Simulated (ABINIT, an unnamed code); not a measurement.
**Converging GW for Rb3Sb (Fm-3m) in ABINIT**

Wanted: a converged G0W0 gap of Rb3Sb (Fm-3m), or an estimate of the limit.

Calculated with ABINIT 10.8.3; LDA and many-body steps on it, plane waves.

## 1. The structure

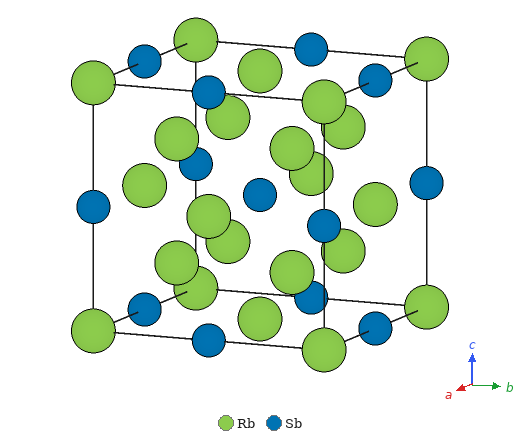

Start, viewed slightly off an axis; rubidium green, antimony blue. This picture shows the conventional cell, with its axes. Some periodic images of atoms are drawn too.

As a file:

```cif
data_structure
_symmetry_space_group_name_H-M 'Fm-3m'
_symmetry_Int_Tables_number 225
_cell_length_a 8.8632
_cell_length_b 8.8632
_cell_length_c 8.8632
_cell_angle_alpha 90.000
_cell_angle_beta 90.000
_cell_angle_gamma 90.000
_cell_volume 696.25
loop_
_atom_site_label
_atom_site_type_symbol
_atom_site_symmetry_multiplicity
_atom_site_Wyckoff_symbol
_atom_site_fract_x
_atom_site_fract_y
_atom_site_fract_z
_atom_site_occupancy
Rb1 Rb 4 a 0.00000 0.00000 0.00000 1
Rb2 Rb 8 c 0.25000 0.25000 0.75000 1
Sb1 Sb 4 b 0.50000 0.00000 0.00000 1
```

The cell and positions are those that the Materials Project relaxed with its own functionals (PBE, PBE+U or r2SCAN), kept fixed. Spin-orbit coupling is left out unless a step names it.

## 2. Empty states on the mesh, 2×2×2 mesh, 337 bands

This step: ABINIT 10.8.3; DFT, LDA, plane waves, norm-conserving pseudopotentials.

The sums over transitions need many empty states on a uniform mesh; this step solves for them.

Input file run.abi:

```
acell 3*1.0 Angstrom
rprim 
  -0.000000000000 4.431586290100 4.431586290100
  4.431586290100 -0.000000000000 4.431586290100
  4.431586290100 4.431586290100 -0.000000000000
ntypat 2
znucl 37 51
natom 4
typat 1 1 1 2
xred 
  0.000000000000 -0.000000000000 0.000000000000
  0.750000000000 0.750000000000 0.750000000000
  0.250000000000 0.250000000000 0.250000000000
  0.500000000000 0.500000000000 0.500000000000
pp_dirpath "pseudos"
pseudos "Rb.upf, Sb.upf"
ecut 40
ngkpt 2 2 2
nshiftk 1
shiftk 0 0 0
kptopt 1
chksymbreak 0
iscf -2
irdden 1
istwfk *1
nband 337
nbdbuf 30
tolwfr 1e-09
nstep 60
prtvol 0
indata_prefix "in"
outdata_prefix "out"
tmpdata_prefix "tmp"
```

Command:

```sh
OMP_NUM_THREADS=1 mpirun -n 3 abinit run.abi > log
```

Numbers of over 12 decimals in the logs are rounded to 6 here.

Log:

```text
.Version 10.8.3 of ABINIT. v10.8.2 released Aug 2026.

 Symmetries : space group Fm -3 m (#225); Bravais cF (face-center cubic)
[... echo of the input left out ...]
== DATASET  1 ==================================================================
-   mpi_nproc: 3, omp_nthreads: 1 (-1 if OMP is not activated)

--- !DatasetInfo
iteration_state: {dtset: 1, }
dimensions: {natom: 4, nkpt: 3, mband: 337, nsppol: 1, nspinor: 1, nspden: 1, mpw: 14211, }
cutoff_energies: {ecut:  40.0, pawecutdg:  -1.0, }
[...]
2.81921    2.81921    2.81936    2.82480    2.82480    2.82480    2.82800    2.82800
   2.82800    2.88182    2.88183    2.88185    2.89290    2.89312    2.92496    2.92585
   2.92615
 prteigrs : prtvol=0 or 1, do not print more k-points.

== END DATASET(S) ==============================================================
================================================================================

 -outvars: echo values of variables after computation  --------
            nband         337
             nkpt           3
          spgroup         225
 [... the other variables as echoed above ...]

 Calculation completed.
```

Run time: 9 min. Hardware: 3 MPI ranks of Intel Xeon Platinum 8259CL at 2.50GHz (Skylake/Cascade Lake), shared host; peak memory 0.61 GiB; 27 min of CPU time.

This step gave:

```
gap                                                           : 0.2743 eV
k of the valence top                                          : 0.5, 0.5, 0
k of the conduction bottom                                    : 0, 0, 0
least direct gap                                              : 0.4400 eV
k points computed                                             : 3
lowest point of the top converged band, above the valence top : 72.6272 eV
```

On this mesh the gap is 0.274 eV.

The density comes from a self-consistent run that is not shown.

## 3. Screening, 2×2×2 mesh, 60 bands, screening to 62.6 eV

The RPA dielectric matrix is built and inverted for each q.

This step: RPA screening on LDA, plane waves, norm-conserving pseudopotentials.

run.abi, as its differences from that of step 2:

```diff
@@ -22,10 +22,11 @@
 chksymbreak 0
-iscf -2
-irdden 1
 istwfk *1
-nband 337
-nbdbuf 30
-tolwfr 1e-09
-nstep 60
-prtvol 0
+occopt 1
+irdwfk 1
+optdriver 3
+nband 60
+ecuteps 2.3
+inclvkb 2
+awtr 1
+symchi 1
 indata_prefix "in"
```

Command:

```sh
OMP_NUM_THREADS=1 mpirun -n 4 abinit run.abi > log
```

Log:

```text
.Version 10.8.3 of ABINIT. v10.8.2 released Aug 2026.

 Symmetries : space group Fm -3 m (#225); Bravais cF (face-center cubic)
[... echo of the input left out ...]
== DATASET  1 ==================================================================
-   mpi_nproc: 4, omp_nthreads: 1 (-1 if OMP is not activated)

--- !DatasetInfo
iteration_state: {dtset: 1, }
dimensions: {natom: 4, nkpt: 3, mband: 60, nsppol: 1, nspinor: 1, nspden: 1, mpw: 14211, }
cutoff_energies: {ecut:  40.0, pawecutdg:  -1.0, }
electrons: {nelect:   5.00000000E+01, charge:   0.00000000E+00, occopt:   1.00000000E+00, tsmear:   1.00000000E-02, }

 SCREENING: Calculation of the susceptibility and dielectric matrices

 Based on a program developped by R.W. Godby, V. Olevano, G. Onida, and L. Reining.
 Incorporated in ABINIT by V. Olevano, G.-M. Rignanese, and M. Torrent.
.Using double precision arithmetic ; gwpc =  8

[... cell and pseudopotentials left out ...]
--------------------------------------------------------------------------------

 ==== K-mesh for the wavefunctions ====
 Number of points in the irreducible wedge :     3
[... list of points left out ...]
 Together with 48 symmetry operations and time-reversal symmetry
 yields     8 points in the full Brillouin Zone.

 ==== Q-mesh for the screening function ====
 Number of points in the irreducible wedge :     3
[... list of points left out ...]
 Together with 48 symmetry operations and time-reversal symmetry
 yields     8 points in the full Brillouin Zone.

 setmesh: FFT mesh size selected  =    45x   45x   45
          total number of points  =        91125

 vcoul_init : cutoff-mode = AUXILIARY_FUNCTION
 q-points for optical limit:   1
     1)      0.000010    0.000020    0.000030

- screening: taking advantage of time-reversal symmetry
- Maximum band index for partially occupied states nbvw = 25
- Remaining bands to be divided among processors   nbcw = 35
- Number of bands treated by each node ~8

 Number of electrons calculated from density =   50.0000; Expected =   50.0000
 average of density, n =  0.042566
 r_s =    1.7767
 omega_plasma =   19.9016 [eV]

 calculating chi0 at frequencies [eV] :
  1    0.000000E+00    0.000000E+00
  2    0.000000E+00    1.990162E+01

--------------------------------------------------------------------------------
  q-point number  1        q = ( 0.000000, 0.000000, 0.000000) [r.l.u.]
--------------------------------------------------------------------------------
[... chi0 elements left out ...]
 For q-point:  0.000010 0.000020 0.000030
  dielectric constant = 112.8280
  dielectric constant without local fields = 135.8549

  Average fulfillment of the sum rule on Im[epsilon] for q-point    1 :     32.47  [%]
[... wings left out ...]
  q-point number  2        q = ( 0.500000, 0.000000, 0.000000) [r.l.u.]
--------------------------------------------------------------------------------
[... chi0 elements left out ...]
  Average fulfillment of the sum rule on Im[epsilon] for q-point    2 :     41.21  [%]

 [... 1 further q-points ...]
```

The job ended after 17 s (4 MPI ranks; peak memory 1.4 GiB).

Numbers from this step:

```
ε∞ with local fields, on this mesh, along the program's q direction : 112.8
the same without local fields                                       : 135.9
plasma frequency                                                    : 19.90 eV
plane waves in the screening matrix                                 : 181
```

Local fields lower ε∞ by 17 %. The value itself is an artefact of the mesh, where one narrow direct gap carries too much weight.

## 4. 60 bands, 62.6 eV

The self-energy is evaluated for the states that the input lists, and the levels follow from it, in one-shot runs by the linearised quasiparticle equation.

This step: G0W0 on LDA, plane waves, norm-conserving pseudopotentials.

run.abi, as its differences from that of step 3:

```diff
@@ -25,8 +25,17 @@
 irdwfk 1
-optdriver 3
+optdriver 4
 nband 60
+gwcalctyp 0
+ecutsigx 40
+symsigma 1
+nkptgw 2
+kptgw 
+  0.5000000000 0.5000000000 0.0000000000
+  0.0000000000 0.0000000000 0.0000000000
+bdgw 
+  24 27
+  23 28
 ecuteps 2.3
-inclvkb 2
-awtr 1
-symchi 1
+irdscr 1
+ppmodel 1
 indata_prefix "in"
```

Log:

```text
.Version 10.8.3 of ABINIT. v10.8.2 released Aug 2026.

 Symmetries : space group Fm -3 m (#225); Bravais cF (face-center cubic)
[... echo of the input left out ...]
== DATASET  1 ==================================================================
-   mpi_nproc: 4, omp_nthreads: 1 (-1 if OMP is not activated)

--- !DatasetInfo
iteration_state: {dtset: 1, }
dimensions: {natom: 4, nkpt: 3, mband: 60, nsppol: 1, nspinor: 1, nspden: 1, mpw: 14211, }
cutoff_energies: {ecut:  40.0, pawecutdg:  -1.0, }
electrons: {nelect:   5.00000000E+01, charge:   0.00000000E+00, occopt:   1.00000000E+00, tsmear:   1.00000000E-02, }

 SIGMA: Calculation of the GW corrections

 Based on a program developped by R.W. Godby, V. Olevano, G. Onida, and L. Reining.
 Incorporated in ABINIT by V. Olevano, G.-M. Rignanese, and M. Torrent.
.Using double precision arithmetic ; gwpc =  8

[... cell and pseudopotentials left out ...]
--------------------------------------------------------------------------------

 ==== K-mesh for the wavefunctions ====
 Number of points in the irreducible wedge :     3
[... list of points left out ...]
 Together with 48 symmetry operations and time-reversal symmetry
 yields     8 points in the full Brillouin Zone.

 ==== Q-mesh for screening function ====
 Number of points in the irreducible wedge :     3
[... list of points left out ...]
 Together with 48 symmetry operations and time-reversal symmetry
 yields     8 points in the full Brillouin Zone.

 vcoul_init : cutoff-mode = AUXILIARY_FUNCTION
 q-points for optical limit:   1
     1)      0.000010    0.000020    0.000030
 setmesh: FFT mesh size selected  =    72x   72x   72
          total number of points  =       373248

 Number of electrons calculated from density =   50.0000; Expected =   50.0000
 average of density, n =  0.042566
 r_s =    1.7767
 omega_plasma =   19.9016 [eV]

 === KS Band Gaps ===
  >>>> For spin  1
   Minimum direct gap =   0.4401 [eV], located at k-point      :   0.0000  0.0000  0.0000
   Fundamental gap    =   0.2743 [eV], Top of valence bands at :   0.5000  0.5000  0.0000
                                       Bottom of conduction at :   0.0000  0.0000  0.0000
 SIGMA fundamental parameters:
 PLASMON POLE MODEL  1
 number of plane-waves for SigmaX                14211
 number of plane-waves for SigmaC and W            181
 number of plane-waves for wavefunctions         14211
 number of bands                                    60
 number of independent spin polarizations            1
 number of spinorial components                      1
 number of k-points in IBZ                           3
 number of q-points in IBZ                           3
 number of symmetry operations                      48
 number of k-points in BZ                            8
 number of q-points in BZ                            8
 number of frequencies for dSigma/dE                 9
 frequency step for dSigma/dE [eV]                0.25
 number of omega for Sigma on real axis              0
 max omega for Sigma on real axis  [eV]           0.00
 zcut for avoiding poles [eV]                     0.10

 EPSILON^-1 parameters (SCR file):
 dimension of the eps^-1 matrix on file            181
 dimension of the eps^-1 matrix used               181
 number of plane-waves for wavefunctions         14211
 number of bands                                    60
 number of q-points in IBZ                           3
 number of frequencies                               2
 number of real frequencies                          1
 number of imag frequencies                          1

 matrix elements of self-energy operator (all in [eV])

 Perturbative Calculation

--- !SelfEnergy_ee
iteration_state: {dtset: 1, }
kpoint     : [   0.500,    0.500,    0.000, ]
spin       : 1
KS_gap     :    1.338
QP_gap     :    1.777
Delta_QP_KS:    0.439
data: !SigmaeeData |
     Band     E0 <VxcDFT>   SigX SigC(E0)      Z dSigC/dE  Sig(E)    E-E0       E
       24   2.139 -10.399 -11.729   1.966   0.780  -0.282  -9.903   0.496   2.635
       25   2.139 -10.399 -11.729   1.966   0.780  -0.282  -9.903   0.496   2.635
       26   3.477  -7.506  -3.439  -2.900   0.801  -0.248  -6.571   0.935   4.412
       27   3.736  -7.428  -3.218  -2.963   0.801  -0.248  -6.429   0.999   4.735

--- !SelfEnergy_ee
iteration_state: {dtset: 1, }
kpoint     : [   0.000,    0.000,    0.000, ]
spin       : 1
KS_gap     :    0.440
QP_gap     :    0.959
Delta_QP_KS:    0.519
data: !SigmaeeData |
     Band     E0 <VxcDFT>   SigX SigC(E0)      Z dSigC/dE  Sig(E)    E-E0       E
       23   1.973 -10.096 -11.368   1.912   0.781  -0.281  -9.596   0.500   2.473
       24   1.973 -10.096 -11.368   1.912   0.781  -0.281  -9.596   0.500   2.473
       25   1.973 -10.096 -11.368   1.912   0.781  -0.281  -9.596   0.500   2.473
       26   2.413  -8.104  -4.066  -2.762   0.799  -0.251  -7.085   1.019   3.432
       27   4.308  -7.531  -3.343  -2.856   0.801  -0.248  -6.464   1.067   5.375
       28   4.308  -7.531  -3.343  -2.856   0.801  -0.248  -6.464   1.067   5.375

== END DATASET(S) ==============================================================
================================================================================

 -outvars: echo values of variables after computation  --------
           etotal      0.0000000000E+00
            nband          60
             nkpt           3
          spgroup         225
 [... the other variables as echoed above ...]

 Calculation completed.
```

Run time: 12 s. Hardware: 4 MPI ranks; peak memory 1.8 GiB; 45 s of CPU time.

Numbers from this step:

| Item | Value |
| --- | --- |
| G0W0 gap on the points computed | 0.7970 eV |
| starting gap on the mesh | 0.2743 eV |
| k of the valence top | 0.5, 0.5, 0 |
| k of the conduction bottom | 0, 0, 0 |
| Z at the valence top | 0.78 |
| Z at the conduction bottom | 0.799 |
| least direct G0W0 gap on the computed points | 0.9590 eV |

The gap on the mesh goes from 0.27 eV to 0.80 eV, a correction of +0.52 eV.

## 5. Screening, 2×2×2 mesh, 140 bands, screening to 114.3 eV

This step: RPA screening on LDA, plane waves, norm-conserving pseudopotentials.

run.abi, as its differences from that of step 4:

```diff
@@ -25,17 +25,8 @@
 irdwfk 1
-optdriver 4
-nband 60
-gwcalctyp 0
-ecutsigx 40
-symsigma 1
-nkptgw 2
-kptgw 
-  0.5000000000 0.5000000000 0.0000000000
-  0.0000000000 0.0000000000 0.0000000000
-bdgw 
-  24 27
-  23 28
-ecuteps 2.3
-irdscr 1
-ppmodel 1
+optdriver 3
+nband 140
+ecuteps 4.2
+inclvkb 2
+awtr 1
+symchi 1
 indata_prefix "in"
```

Log:

```text
.Version 10.8.3 of ABINIT. v10.8.2 released Aug 2026.

 Symmetries : space group Fm -3 m (#225); Bravais cF (face-center cubic)
[... echo of the input left out ...]
== DATASET  1 ==================================================================
-   mpi_nproc: 4, omp_nthreads: 1 (-1 if OMP is not activated)

--- !DatasetInfo
iteration_state: {dtset: 1, }
dimensions: {natom: 4, nkpt: 3, mband: 140, nsppol: 1, nspinor: 1, nspden: 1, mpw: 14211, }
cutoff_energies: {ecut:  40.0, pawecutdg:  -1.0, }
electrons: {nelect:   5.00000000E+01, charge:   0.00000000E+00, occopt:   1.00000000E+00, tsmear:   1.00000000E-02, }

 SCREENING: Calculation of the susceptibility and dielectric matrices

 Based on a program developped by R.W. Godby, V. Olevano, G. Onida, and L. Reining.
 Incorporated in ABINIT by V. Olevano, G.-M. Rignanese, and M. Torrent.
.Using double precision arithmetic ; gwpc =  8

[... cell and pseudopotentials left out ...]
--------------------------------------------------------------------------------

 ==== K-mesh for the wavefunctions ====
 Number of points in the irreducible wedge :     3
[... list of points left out ...]
 Together with 48 symmetry operations and time-reversal symmetry
 yields     8 points in the full Brillouin Zone.

 ==== Q-mesh for the screening function ====
 Number of points in the irreducible wedge :     3
[... list of points left out ...]
 Together with 48 symmetry operations and time-reversal symmetry
 yields     8 points in the full Brillouin Zone.

 setmesh: FFT mesh size selected  =    45x   45x   45
          total number of points  =        91125

 vcoul_init : cutoff-mode = AUXILIARY_FUNCTION
 q-points for optical limit:   1
     1)      0.000010    0.000020    0.000030

- screening: taking advantage of time-reversal symmetry
- Maximum band index for partially occupied states nbvw = 25
- Remaining bands to be divided among processors   nbcw = 115
- Number of bands treated by each node ~28

 Number of electrons calculated from density =   50.0000; Expected =   50.0000
 average of density, n =  0.042566
 r_s =    1.7767
 omega_plasma =   19.9016 [eV]

 calculating chi0 at frequencies [eV] :
  1    0.000000E+00    0.000000E+00
  2    0.000000E+00    1.990162E+01

--------------------------------------------------------------------------------
  q-point number  1        q = ( 0.000000, 0.000000, 0.000000) [r.l.u.]
--------------------------------------------------------------------------------
[... chi0 elements left out ...]
 For q-point:  0.000010 0.000020 0.000030
  dielectric constant = 114.2842
  dielectric constant without local fields = 135.8946

  Average fulfillment of the sum rule on Im[epsilon] for q-point    1 :     56.62  [%]
[... wings left out ...]
  q-point number  2        q = ( 0.500000, 0.000000, 0.000000) [r.l.u.]
--------------------------------------------------------------------------------
[... chi0 elements left out ...]
  Average fulfillment of the sum rule on Im[epsilon] for q-point    2 :     61.70  [%]

 [... 1 further q-points ...]
```

Wall time 49 s (4 MPI ranks); peak memory 1.8 GiB; 3.2 min of CPU time.

This step gave:

```
ε∞ with local fields, on this mesh, along the program's q direction : 114.3
the same without local fields                                       : 135.9
plasma frequency                                                    : 19.90 eV
plane waves in the screening matrix                                 : 531
```

[end of part 1 of 2]

[Paths, hosts, dates, memory and timing lines, banners, echoed tables and standing remarks are left out of the program output.]

[Logs are printed without paths, hosts, clocks, repeated set-up lines and the standing remarks that a program may print on its own settings, such as how far it seeks lower states.]

[Runs of the session that timed out or met a known fault of the program may be left out.]

[Hosts, paths, dates, database ids (printed as entryN), source tags and the programs' standing remarks are cut or masked in the printed files.]

[G0W0 gaps are taken among the corrected bands and points alone; a level outside them can change the order at an edge.]

[Where the unnamed code stands beside ABINIT at settings called matched, ABINIT's density can come from a denser mesh and the files from another edition; pairs whose starting gaps differed by over 0.03 eV were left out, so agreement reads better than it is.]
